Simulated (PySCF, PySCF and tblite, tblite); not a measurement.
# C3H7F: conformers and averaged spectra, part 2 of 2

PySCF and tblite. Atoms count from 0. Earlier steps stand in the parts before.

### 10 Couplings, conformer 2: B3LYP/pcJ-1

The job: settings as JSON, then the geometry in Å.

```
{"job": {"xc": "B3LYP", "basis": "pcJ-1", "kind": "j"}, "charge": 0, "multiplicity": 1}
C      1.251877    -0.169172     0.328345
C      0.019038     0.579913    -0.150028
C     -1.209329    -0.298847    -0.200236
F     -2.296084     0.415226    -0.641333
H      1.494757    -1.014707    -0.335496
H      2.131715     0.489975     0.356875
H      1.111190    -0.575489     1.343054
H     -0.192801     1.436693     0.511200
H      0.187930     0.998112    -1.156310
H     -1.051982    -1.153267    -0.883078
H     -1.440888    -0.705768     0.801042
```

The program printed:

```text
coarse grid: 8688 points
cycle   1  E = -218.3012642193  dE =  1.350e-01  |g| = 5.273e-01  |ddm| = 2.314e+00
cycle   2  E = -218.2673335454  dE =  3.393e-02  |g| = 7.246e-01  |ddm| = 8.702e-01
cycle   3  E = -218.3518131547  dE = -8.448e-02  |g| = 5.909e-02  |ddm| = 4.979e-01
cycle   4  E = -218.3521883974  dE = -3.752e-04  |g| = 3.642e-02  |ddm| = 5.386e-02
cycle   5  E = -218.3524690864  dE = -2.807e-04  |g| = 4.080e-03  |ddm| = 2.685e-02
cycle   6  E = -218.3524720892  dE = -3.003e-06  |g| = 1.330e-03  |ddm| = 3.233e-03
final grid: 82832 points
cycle   7  E = -218.3879504679  dE = -9.055e-05  |g| = 6.539e-03  |ddm| = 1.332e-02
cycle   8  E = -218.3879420899  dE =  8.378e-06  |g| = 9.426e-03  |ddm| = 1.010e-02
cycle   9  E = -218.3879588285  dE = -1.674e-05  |g| = 6.476e-04  |ddm| = 6.057e-03
cycle  10  E = -218.3879588604  dE = -3.187e-08  |g| = 4.508e-04  |ddm| = 6.979e-04
cycle  11  E = -218.3879588977  dE = -3.734e-08  |g| = 2.569e-05  |ddm| = 2.736e-04
cycle  12  E = -218.3879588978  dE = -1.190e-10  |g| = 1.071e-05  |ddm| = 2.762e-05
converged SCF energy = -218.3879588978

Indirect spin-spin couplings (Hz)
  i      j    bonds     total        FC       PSO       DSO        SD
  0 C    1 C    1     36.265    36.373    -0.278     0.169         -
  0 C    2 C    2      3.403     3.498    -0.112     0.017         -
  0 C    3 F    3     11.956    13.846    -2.021    -0.332     0.463
  0 C    4 H    1    130.766   128.918     1.269     0.579         -
  0 C    5 H    1    135.797   134.026     1.220     0.551         -
  0 C    6 H    1    130.793   128.945     1.269     0.579         -
  0 C    7 H    2     -3.961    -3.976     0.247    -0.232         -
  0 C    8 H    2     -3.980    -3.995     0.247    -0.232         -
  0 C    9 H    3      1.212     1.204     0.015    -0.008         -
  0 C   10 H    3      1.169     1.161     0.017    -0.010         -
  1 C    2 C    1     39.541    40.380    -1.069     0.230         -
  1 C    3 F    2     17.931    20.166    -2.917    -0.092     0.775
  1 C    4 H    2     -3.661    -3.718     0.259    -0.202         -
  1 C    5 H    2     -2.984    -3.005     0.230    -0.210         -
  1 C    6 H    2     -3.653    -3.709     0.259    -0.203         -
  1 C    7 H    1    133.179   131.413     0.912     0.854         -
  1 C    8 H    1    133.140   131.374     0.911     0.855         -
  1 C    9 H    2     -1.030    -0.915     0.035    -0.149         -
  1 C   10 H    2     -1.038    -0.923     0.034    -0.149         -
  2 C    3 F    1   -236.677  -283.753    25.332     0.643    21.101
  2 C    4 H    3      3.190     3.166    -0.043     0.067         -
  2 C    5 H    3     17.228    17.204     0.419    -0.394         -
  2 C    6 H    3      3.201     3.176    -0.042     0.067         -
  2 C    7 H    2     -6.654    -6.508    -0.072    -0.074         -
  2 C    8 H    2     -6.690    -6.545    -0.071    -0.073         -
  2 C    9 H    1    151.167   150.464    -0.290     0.992         -
  2 C   10 H    1    151.126   150.423    -0.289     0.992         -
  3 F    4 H    4     -2.049    -1.736     0.751    -1.127     0.063
  3 F    5 H    4      5.149     5.164     1.168    -1.310     0.126
  3 F    6 H    4     -2.061    -1.746     0.750    -1.130     0.066
  3 F    7 H    3      7.885     7.102     1.423    -0.238    -0.403
  3 F    8 H    3      8.163     7.386     1.413    -0.228    -0.408
  3 F    9 H    2     54.009    48.100    10.542    -1.402    -3.231
  3 F   10 H    2     54.004    48.084    10.549    -1.402    -3.228
  4 H    5 H    2    -14.748   -14.815     2.681    -2.615         -
  4 H    6 H    2    -13.484   -13.561     2.610    -2.534         -
  4 H    7 H    3     17.293    17.387     2.760    -2.854         -
  4 H    8 H    3      4.197     4.304     0.496    -0.604         -
  4 H    9 H    4     -0.235    -0.286    -1.142     1.192         -
  4 H   10 H    4     -0.306    -0.222     0.500    -0.583         -
  5 H    6 H    2    -14.744   -14.811     2.682    -2.615         -
  5 H    7 H    3      4.290     4.406     0.445    -0.561         -
  5 H    8 H    3      4.284     4.400     0.447    -0.563         -
  5 H    9 H    4     -0.583    -0.516     1.457    -1.523         -
  5 H   10 H    4     -0.589    -0.522     1.455    -1.522         -
  6 H    7 H    3      4.170     4.277     0.502    -0.610         -
  6 H    8 H    3     17.325    17.419     2.760    -2.854         -
  6 H    9 H    4     -0.305    -0.222     0.488    -0.571         -
  6 H   10 H    4     -0.235    -0.285    -1.134     1.184         -
  7 H    8 H    2    -13.926   -14.081     2.121    -1.966         -
  7 H    9 H    3     13.916    14.068     2.756    -2.908         -
  7 H   10 H    3      5.632     5.714     0.337    -0.418         -
  8 H    9 H    3      5.552     5.634     0.346    -0.429         -
  8 H   10 H    3     13.883    14.036     2.755    -2.907         -
  9 H   10 H    2    -10.074   -10.098     2.028    -2.004         -
```

It took 21 s on 1 thread of Arm Neoverse V1, shared host; peak memory 0.79 GiB.

This run: HOMO -8.97 eV, LUMO 1.12 eV; dipole 1.88 D.

### 11 The ensemble: properties at wB97X-D/pcSseg-1 in chloroform

The job: settings as JSON, then the geometry in Å.

```
{"job": {"study": "conf", "smiles": "CCCF", "search": {"seed": 5685, "n_embed": 90, "ff_keep": 14, "window": 3.0, "nmax": 8, "temps": [180, 230, 298.15, 330, 400], "t_ref": 298.15, "order": 0.002, "geom": true}, "level": {"nmr": {"xc": "wB97X-D", "basis": "pcSseg-1", "solvent": "chloroform"}, "sp": {"xc": "CAM-B3LYP", "basis": "def2-TZVP", "solvent": "chloroform"}, "j": {"xc": "B3LYP", "basis": "pcJ-1", "top": 4}}, "kind": "conf"}, "charge": 0, "multiplicity": 1}
C      1.190938     0.490151    -0.049919
C      0.118002    -0.574130    -0.210812
C     -1.266195    -0.077272     0.133995
F     -1.308973     0.352271     1.440544
H      1.011209     1.344845    -0.722535
H      1.199778     0.873941     0.981063
H      2.191507     0.091504    -0.273894
H      0.093520    -0.951590    -1.247737
H      0.345915    -1.443191     0.429486
H     -1.552329     0.772112    -0.513478
H     -2.017947    -0.875967     0.007323
```

The program printed:

```text
conformer  sym    E(xTB)   E(DFT)   G(298.15 K)  weight  dipole/D
    1     C1      0.276    0.000    0.000   0.7076    2.138
    2     Cs      0.000    0.157    0.523   0.2924    2.194

mean shielding (ppm) by class
class atoms           180 K      230 K   298.15 K      330 K      400 K
  0 C  0            173.658    173.707     173.75    173.764    173.787
  1 C  1            158.314    158.321    158.328     158.33    158.333
  2 C  2             98.659     98.642     98.628     98.623     98.615
  3 F  3            429.443    429.249     429.08    429.024    428.934
  4 H  4,5,6         30.337     30.341     30.345     30.346     30.348
  5 H  7,8           29.846     29.843     29.841      29.84     29.839
  6 H  9,10          26.905     26.907     26.909      26.91     26.911
```

The search (ETKDG and KDG, MMFF94s, GFN2-xTB) embedded 90 structures, kept 2 distinct ones after the force field and 2 after xTB; 2 were carried on (window 3.0 kcal/mol at the search's own energies). Energies: CAM-B3LYP/def2-TZVP in chloroform with D3(BJ).

Conformer by conformer (298 K):

```
no.  group  mirror pair  ΔE xTB  ΔE DFT    ΔG  weight (%)  μ (D)  C0–C1–C2–F3 (°)      A, B, C (GHz)
  1     C1          yes    0.28    0.00  0.00        70.8   2.14              -60  14.54, 5.17, 4.34
  2     Cs           no    0.00    0.16  0.52        29.2   2.19             -180  27.38, 3.76, 3.53
```

Energies in kcal/mol. ΔG holds xTB vibrations and rotation, symmetry numbers and mirror pairs.

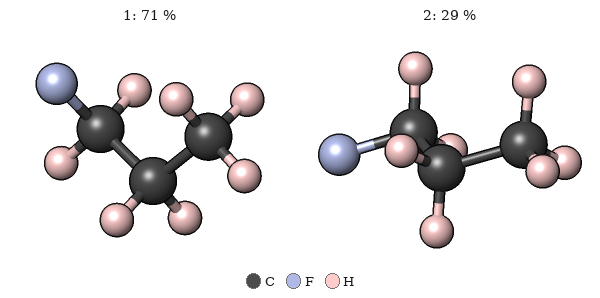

Conformers, most populated first.

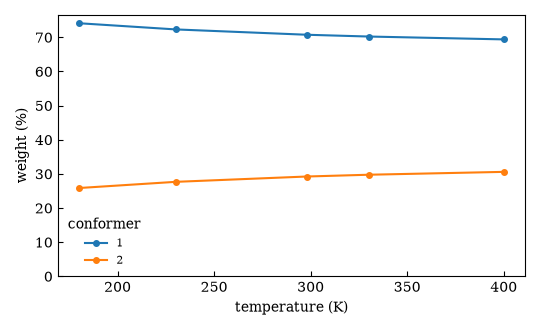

Weights against temperature.

Other ways of weighting, at the same temperature:

```
                      scheme    1   2  mean μ (D)
             DFT free energy   71  29        2.15
DFT energy, symmetry counted   72  28        2.15
            DFT energy alone   57  43        2.16
xTB energy, symmetry counted   56  44        2.16
             xTB free energy   54  46        2.16
       lowest conformer only  100   0        2.14
               equal weights   50  50        2.17
```

Shifts against references run at the same level (¹⁹F CFCl3 189.5, ¹H TMS 31.36, ¹³C TMS 185.3 ppm of shielding), by class of atoms, at 298 K:

```
     atoms                         environment   no. 1   no. 2  average  measured
        C2                 sp3 CH2 bonded to F    86.4    87.3     86.6      85.2
        C1                             sp3 CH2    27.1    26.7     26.9      23.6
        C0                       methyl carbon    12.3     9.6     11.5       9.2
   H9, H10  hydrogen on an sp3 CH2 bonded to F    4.49    4.36     4.45      4.30
    H7, H8              hydrogen on an sp3 CH2    1.48    1.62     1.52      1.68
H4, H5, H6         hydrogen on a methyl carbon    1.08    0.86     1.02      0.97
        F3           fluorine on an sp3 carbon  -242.8  -232.0   -239.6    -218.6
```

Measured: solution, not stated per compound (mostly CDCl3 or CCl4); Pretsch, Buehlmann, Badertscher, Structure Determination of Organic Compounds, 4th ed. (2009); G. Saielli, R. Bini, A. Bagno, Computational 19F NMR. 2. Organic compounds, RSC Adv. 2014, ESI (exp. from Berger-Braun-Kalinowski 1994 and Everett 1995).

Couplings (Hz, B3LYP/pcJ-1; one pair named for each class, the eight largest averages at most for each number of bonds), from conformers that hold 100 % of the weight:

```
  pair  bonds   no. 1   no. 2  average
 C2–F3      1  -234.5  -236.7   -235.2
 C2–H9      1   152.2   151.2    151.9
 C0–H4      1   133.1   132.4    132.9
 C1–H7      1   130.1   133.2    131.0
 C1–C2      1    39.7    39.5     39.7
 C0–C1      1    37.3    36.3     37.0
 F3–H9      2    54.6    54.0     54.4
 C1–F3      2    20.3    17.9     19.6
 H7–H8      2   -15.9   -13.9    -15.3
 H4–H5      2   -14.1   -14.3    -14.1
H9–H10      2   -10.3   -10.1    -10.2
 C1–H4      2    -3.6    -3.4     -3.5
 C0–H7      2    -3.2    -4.0     -3.4
 C2–H7      2    -1.9    -6.7     -3.3
 F3–H7      3    27.5     8.0     21.8
 H4–H7      3     8.3     8.6      8.3
H7–H10      3     8.0     5.6      7.3
 H7–H9      3     3.3    13.9      6.4
 C0–F3      3     3.9    12.0      6.3
 C2–H4      3     5.6     7.9      6.3
 C0–H9      3     6.6     1.2      5.0
 F3–H4      4     0.7     0.3      0.6
```

Effective distances for nuclear Overhauser effects, ⟨r⁻⁶⟩^(−1/6) as a mean over all pairs of two classes, so longer than the nearest pair where a class holds remote atoms (Å): H7···H9 2.59; H4···H7 2.64; H4···H9 3.14.

### 12 Results

What follows sums up all 2 parts.

```
                                            quantity                                                value
                                          conformers  2; the first in weight is no. 1 (C1), 71 % at 298 K
                             root-mean-square dipole                                               2.15 D
averaged ¹³C shifts (wB97X-D/pcSseg-1 in chloroform)                                 86.6, 26.9, 11.5 ppm
 averaged ¹H shifts (wB97X-D/pcSseg-1 in chloroform)                                 4.45, 1.52, 1.02 ppm
averaged ¹⁹F shifts (wB97X-D/pcSseg-1 in chloroform)                                           -239.6 ppm
```

What this shows: Conformer 1 leads with 71 % at 298 K, and its share goes from 74 % at 180 K to 69 % at 400 K. xTB puts no. 2 lowest, DFT no. 1. Among conformers over 5 %, C0 differs by 2.7 ppm, while the average moves by 0.1 ppm from 180 to 400 K. Against 3 measured ¹³C shifts the average misses by 2.4 ppm, the leading conformer alone by 2.6 ppm. Against 3 measured ¹H shifts the average misses by 0.12 ppm, the leading conformer alone by 0.17 ppm. Against 1 measured ¹⁹F shift the average misses by 21.0 ppm, the leading conformer alone by 24.2 ppm. Vibration is missing from the shifts, so part of that gap is not the functional's. Among vicinal couplings, F3–H7 differs most between the conformers listed (27.5 for no. 1, 8.0 for no. 2; average 21.8 Hz).
